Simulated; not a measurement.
# SiRu: single points about a listed cell

How do energy, forces, pressure and gap of SiRu change under random distortions, swapped elements, distortions that keep the symmetry? Each case is one self-consistent run.

Program: an electronic-structure code. Level of theory: DFT PBEsol, scalar-relativistic, plane waves, PAW. These are calculated values, not measurements.

## (1) Starting point

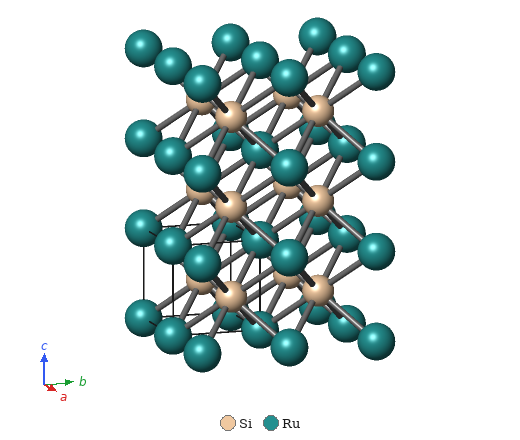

Start, viewed slightly off an axis; silicon light orange, ruthenium teal. 2×2×3 cells are drawn. Atoms on the faces are drawn again on the opposite ones.

As a file:

```
CELL_PARAMETERS angstrom
2.91612 0.00000 0.00000
0.00000 2.91612 0.00000
0.00000 0.00000 2.91612
ATOMIC_POSITIONS crystal
Si 0.50000 0.50000 0.50000
Ru 0.00000 0.00000 0.00000
```

The structure comes from the Materials Project (structure only).

## (2) One element swapped, cell strained: Ru → Os, first probe

The change: Os takes all sites of Ru, and lengths are scaled by 0.995 as a first guess of the size; strain xx, yy, zz, yz, xz, xy = +4.1, +4.1, +4.1, +0.0, +0.0, +0.0 %.

Contents of input.yaml:

```yaml
crystal:
  lattice:
    - [3.0224976042, 0.0, 0.0]
    - [0.0, 3.0224976042, 0.0]
    - [0.0, 0.0, 3.0224976042]
  atoms:
    - { symbol: Si, position: [0.5, 0.5, 0.5] }
    - { symbol: Os, position: [0.0, 0.0, 0.0] }
basis:
  ecutwfc: 420
kpoints:
  mp_grid: { grid: [6, 6, 6] }
hamiltonian:
  xc: pbesol
scf:
  occupations: { method: gaussian, width: 0.1 }
output:
  forces: true
  stress: true
  eigenvalues: true
```

Started as:

```
dft run input.yaml --threads 1 --pin off --max-ram 1331MiB --backend cpu --events-out ev --progress --plain --runs-dir out
```

Standard output (excerpt; [...] marks lines left out):

```text
Warning: RAYON_NUM_THREADS=1 ignored (pool sized by the plan → 1); use --threads N
[...]
Pseudopotentials: kind: paw
Pseudopotential: Si, paw, valence charge 4, recommended cutoff 420 eV (normal), Si.paw
Pseudopotential: Os, paw, valence charge 16, recommended cutoff 420 eV (normal), Os.paw
Functional definition: PBEsol
[...]
Crystal: 2 atoms, lattice volume = 27.612 Å³
Basis set: ecut = 420 eV, 515 PW (Γ), exchange–correlation on 48×48×48 points (8 copies of the dense FFT grid, shifted against one another)
Bands: 14, of which v1, the nominal top of the filled ones, is band 10 counted from 1 (9 counted from 0)
Symmetry: 48 space group operations
Space group: Pm-3m (ITA 221), of the structure as read, at distance tolerance 3.0e-5 Å
k-points: 20 of 216
[...]
SCF iter   1: F=—  HF=-11873.233304 eV  |F-HF|=—  |Δ(HF+E_count)|=         —  Δρ=8.44e-3  dr2=3.23e-2  ethr=1.77e-3  ⟨swp⟩=5.0  Hψ=1443  notcnv=0
[...]
SCF iter   6: F=-11873.226096 eV  HF=-11873.226096 eV  |F-HF|=2.55e-11  |Δ(HF+E_count)|=  7.09e-10  Δρ=1.03e-6  dr2=8.07e-11  ethr=6.34e-11  ⟨swp⟩=2.5  Hψ=989  notcnv=0
[...]
SCF converged after 6 iterations
Free energy (F): -11873.226096 eV
[...]
E sigma→0 (E₀):  -11873.223565 eV
Entropy (-TS):   -0.005062 eV (-2.531 meV/atom)
Fermi energy:    18.946926 eV
[...]
--- Forces (eV/Å), atoms counted from 1 ---
  atom   1  Si     0.00000000     0.00000000     0.00000000
  atom   2  Os    -0.00000000     0.00000000     0.00000000
[...]
--- Stress (GPa, compression-positive) ---
      -22.058330      -0.000000       0.000000
        0.000000     -22.058330       0.000000
        0.000000       0.000000     -22.058330
  P = ⅓ Tr σ = -22.0583 GPa (-220.583 kbar)
--- Band table (eV; the first three rows and the last of 20) ---
  k-point 0: bands = ["-67.4633", "-26.8267", "-26.8267", "-26.8267", "5.3293", "13.6509", "13.6509", "18.1268", "18.1268", "18.1268", "20.7174", "20.7174", "20.7174", "26.7063"]
[...]
```

Wall time 0.54 s (1 thread of an x86-64 CPU, shared host); peak memory 0.32 GiB.

## (3) One element swapped, cell strained: Ru → Os

Changes to input.yaml since step 2:

```diff
@@ -11,3 +11,3 @@
 kpoints:
-  mp_grid: { grid: [6, 6, 6] }
+  mp_grid: { grid: [14, 14, 14] }
 hamiltonian:
```

Started as:

```
dft run input.yaml --threads 1 --pin off --max-ram 1331MiB --backend cpu --events-out ev --progress --plain --runs-dir out
```

Standard output (excerpt; [...] marks lines left out):

```text
Warning: RAYON_NUM_THREADS=1 ignored (pool sized by the plan → 1); use --threads N
[...]
Pseudopotentials: kind: paw
Pseudopotential: Si, paw, valence charge 4, recommended cutoff 420 eV (normal), Si.paw
Pseudopotential: Os, paw, valence charge 16, recommended cutoff 420 eV (normal), Os.paw
Functional definition: PBEsol
[...]
Crystal: 2 atoms, lattice volume = 27.612 Å³
Basis set: ecut = 420 eV, 515 PW (Γ), exchange–correlation on 48×48×48 points (8 copies of the dense FFT grid, shifted against one another)
Bands: 14, of which v1, the nominal top of the filled ones, is band 10 counted from 1 (9 counted from 0)
Symmetry: 48 space group operations
Space group: Pm-3m (ITA 221), of the structure as read, at distance tolerance 3.0e-5 Å
k-points: 120 of 2744
[...]
SCF iter   1: F=—  HF=-11873.199338 eV  |F-HF|=—  |Δ(HF+E_count)|=         —  Δρ=7.87e-3  dr2=2.72e-2  ethr=1.77e-3  ⟨swp⟩=4.9  Hψ=8561  notcnv=0
[...]
SCF iter   6: F=-11873.193547 eV  HF=-11873.193547 eV  |F-HF|=1.46e-11  |Δ(HF+E_count)|=   5.06e-9  Δρ=1.20e-6  dr2=6.86e-11  ethr=1.28e-10  ⟨swp⟩=2.3  Hψ=5957  notcnv=0
[...]
SCF converged after 6 iterations
Free energy (F): -11873.193547 eV
[...]
E sigma→0 (E₀):  -11873.192789 eV
Entropy (-TS):   -0.001516 eV (-0.758 meV/atom)
Fermi energy:    18.625281 eV
[...]
--- Forces (eV/Å), atoms counted from 1 ---
  atom   1  Si     0.00000000     0.00000000     0.00000000
  atom   2  Os    -0.00000000     0.00000000    -0.00000000
[...]
--- Stress (GPa, compression-positive) ---
      -22.307273       0.000000       0.000000
        0.000000     -22.307273       0.000000
        0.000000       0.000000     -22.307273
  P = ⅓ Tr σ = -22.3073 GPa (-223.073 kbar)
--- Band table (eV; the first three rows and the last of 120) ---
  k-point 0: bands = ["-67.4544", "-26.8182", "-26.8182", "-26.8182", "5.3256", "13.6581", "13.6581", "18.1323", "18.1323", "18.1323", "20.7102", "20.7102", "20.7102", "26.7021"]
[...]
```

It took 1.6 s on 1 thread of an x86-64 CPU, shared host; peak memory 0.38 GiB.

## (4) Random moves and strain, cell strained

Against the listed cell: strain xx, yy, zz, yz, xz, xy = -2.9, -2.7, -2.0, +0.0, -1.0, -0.5 %; atoms moved by 0.06 Å root mean square, at most 0.06 Å.

Contents of input.yaml:

```yaml
crystal:
  lattice:
    - [2.8325771154, -0.0131808808, -0.0291612407]
    - [-0.0131808808, 2.8367763341, -0.0006707085]
    - [-0.0291612407, -0.0006707085, 2.8591138444]
  atoms:
    - { symbol: Si, position: [0.496035834, 0.4877542933, 0.5160521291] }
    - { symbol: Ru, position: [0.003964166, 0.0122457067, -0.0160521291] }
basis:
  ecutwfc: 420
kpoints:
  mp_grid: { grid: [14, 14, 14] }
hamiltonian:
  xc: pbesol
scf:
  occupations: { method: gaussian, width: 0.1 }
output:
  forces: true
  stress: true
  eigenvalues: true
```

Started as:

```
dft run input.yaml --threads 1 --pin off --max-ram 1331MiB --backend cpu --events-out ev --progress --plain --runs-dir out
```

Standard output (excerpt; [...] marks lines left out):

```text
Warning: RAYON_NUM_THREADS=1 ignored (pool sized by the plan → 1); use --threads N
[...]
Pseudopotentials: kind: paw
Pseudopotential: Si, paw, valence charge 4, recommended cutoff 420 eV (normal), Si.paw
Pseudopotential: Ru, paw, valence charge 16, recommended cutoff 420 eV (normal), Ru.paw
Functional definition: PBEsol
[...]
Crystal: 2 atoms, lattice volume = 22.971 Å³
Basis set: ecut = 420 eV, 461 PW (Γ), exchange–correlation on 40×40×40 points (8 copies of the dense FFT grid, shifted against one another)
Bands: 14, of which v1, the nominal top of the filled ones, is band 10 counted from 1 (9 counted from 0)
Symmetry: 1 space group operations
Space group: P1 (ITA 1), of the structure as read, at distance tolerance 2.8e-5 Å
k-points: 1376 of 2744 (time reversal used)
[...]
SCF iter   1: F=—  HF=-6439.271761 eV  |F-HF|=—  |Δ(HF+E_count)|=         —  Δρ=1.11e-2  dr2=3.05e-2  ethr=1.77e-3  ⟨swp⟩=5.1  Hψ=108561  notcnv=0
[...]
SCF iter   6: F=-6439.262901 eV  HF=-6439.262901 eV  |F-HF|=4.89e-9  |Δ(HF+E_count)|=   1.63e-7  Δρ=7.23e-6  dr2=2.46e-9  ethr=5.00e-10  ⟨swp⟩=5.1  Hψ=88772  notcnv=0
[...]
SCF converged after 6 iterations
Free energy (F): -6439.262901 eV
[...]
E sigma→0 (E₀):  -6439.262391 eV
Entropy (-TS):   -0.001021 eV (-0.510 meV/atom)
Fermi energy:    21.524324 eV
[...]
--- Forces (eV/Å), atoms counted from 1 ---
  atom   1  Si     0.11061021     0.54464859    -0.67796528
  atom   2  Ru    -0.11060670    -0.54463926     0.67795612
[...]
--- Stress (GPa, compression-positive) ---
       26.492701       1.653480       2.006543
        1.653480      25.470164      -2.085138
        2.006543      -2.085138      21.734737
  P = ⅓ Tr σ = 24.5659 GPa (245.659 kbar)
--- Band table (eV; the first three rows and the last of 1376) ---
  k-point 0: bands = ["-51.5942", "-21.5674", "-21.5459", "-21.5222", "7.5177", "15.5531", "15.5653", "20.2790", "20.3223", "20.4640", "24.0881", "24.3134", "24.3498", "31.0614"]
[...]
```

It took 21 s on 1 thread of an x86-64 CPU, shared host; peak memory 0.83 GiB.

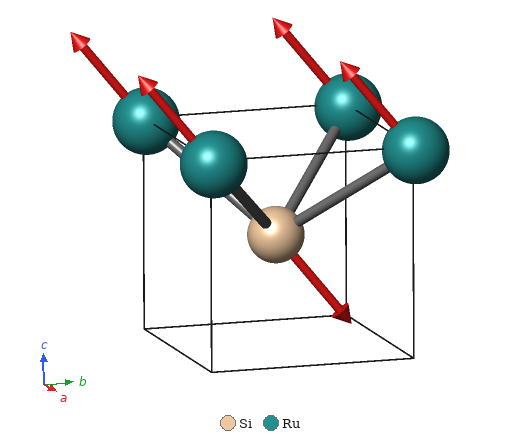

The distorted cell with the forces as red arrows; the longest stands for 0.88 eV/Å.

## (5) A change within the space group

Against the listed cell: strain xx, yy, zz, yz, xz, xy = -0.6, -0.6, -0.6, +0.0, +0.0, +0.0 %.

Contents of input.yaml:

```yaml
crystal:
  lattice:
    - [2.8999104202, 0.0, 0.0]
    - [0.0, 2.8999104202, 0.0]
    - [0.0, 0.0, 2.8999104202]
  atoms:
    - { symbol: Si, position: [0.5, 0.5, 0.5] }
    - { symbol: Ru, position: [0.0, 0.0, 0.0] }
basis:
  ecutwfc: 420
kpoints:
  mp_grid: { grid: [14, 14, 14] }
hamiltonian:
  xc: pbesol
scf:
  occupations: { method: gaussian, width: 0.1 }
output:
  forces: true
  stress: true
  eigenvalues: true
```

Started as:

```
dft run input.yaml --threads 1 --pin off --max-ram 1331MiB --backend cpu --events-out ev --progress --plain --runs-dir out
```

Standard output (excerpt; [...] marks lines left out):

```text
Warning: RAYON_NUM_THREADS=1 ignored (pool sized by the plan → 1); use --threads N
[...]
Pseudopotentials: kind: paw
Pseudopotential: Si, paw, valence charge 4, recommended cutoff 420 eV (normal), Si.paw
Pseudopotential: Ru, paw, valence charge 16, recommended cutoff 420 eV (normal), Ru.paw
Functional definition: PBEsol
[...]
Crystal: 2 atoms, lattice volume = 24.387 Å³
Basis set: ecut = 420 eV, 461 PW (Γ), exchange–correlation on 40×40×40 points (8 copies of the dense FFT grid, shifted against one another)
Bands: 14, of which v1, the nominal top of the filled ones, is band 10 counted from 1 (9 counted from 0)
Symmetry: 48 space group operations
Space group: Pm-3m (ITA 221), of the structure as read, at distance tolerance 2.9e-5 Å
k-points: 120 of 2744
[...]
SCF iter   1: F=—  HF=-6439.434344 eV  |F-HF|=—  |Δ(HF+E_count)|=         —  Δρ=1.03e-2  dr2=2.94e-2  ethr=1.77e-3  ⟨swp⟩=5.1  Hψ=9219  notcnv=0
[...]
SCF iter   6: F=-6439.427085 eV  HF=-6439.427085 eV  |F-HF|=1.66e-10  |Δ(HF+E_count)|=   8.14e-9  Δρ=1.43e-6  dr2=2.41e-10  ethr=2.27e-10  ⟨swp⟩=2.4  Hψ=6003  notcnv=0
[...]
SCF converged after 6 iterations
Free energy (F): -6439.427085 eV
[...]
E sigma→0 (E₀):  -6439.426422 eV
Entropy (-TS):   -0.001325 eV (-0.662 meV/atom)
Fermi energy:    20.009840 eV
[...]
--- Forces (eV/Å), atoms counted from 1 ---
  atom   1  Si    -0.00000000     0.00000000     0.00000000
  atom   2  Ru    -0.00000000     0.00000000     0.00000000
[...]
--- Stress (GPa, compression-positive) ---
        2.800731      -0.000000       0.000000
       -0.000000       2.800731       0.000000
        0.000000       0.000000       2.800731
  P = ⅓ Tr σ = 2.8007 GPa (28.007 kbar)
--- Band table (eV; the first three rows and the last of 120) ---
  k-point 0: bands = ["-52.9370", "-22.8925", "-22.8925", "-22.8925", "6.5637", "14.6184", "14.6184", "19.0082", "19.0082", "19.0082", "22.5889", "22.5889", "22.5889", "29.3945"]
[...]
```

It took 2 s on 1 thread of an x86-64 CPU, shared host; peak memory 0.36 GiB.

## (6) All points side by side

| step | case | energy (meV/atom) | pressure (GPa) | largest force (eV/Å) | gap on the mesh (eV) |
| --- | --- | --- | --- | --- | --- |
| 3 | one element swapped, cell strained: Ru → Os | n/a | -22.3 | 0.00 | 0.00 |
| 4 | random moves and strain, cell strained | +0.0 | 24.6 | 0.88 | 0.00 |
| 5 | a change within the space group | -82.0 | 2.8 | 0.00 | 0.00 |

Energies are counted from step 4, with the smearing taken to zero. Other atoms or functionals have another zero of energy (n/a). A gap of 0.00 means none on the mesh at this level.

In words: Among the distorted cells of the listed formula and level the largest force, 0.88 eV/Å, comes in step 4, shared by 2 atoms. The distorted cells of the listed formula and level show no gap on the mesh. Spin-orbit coupling is left out for Os.
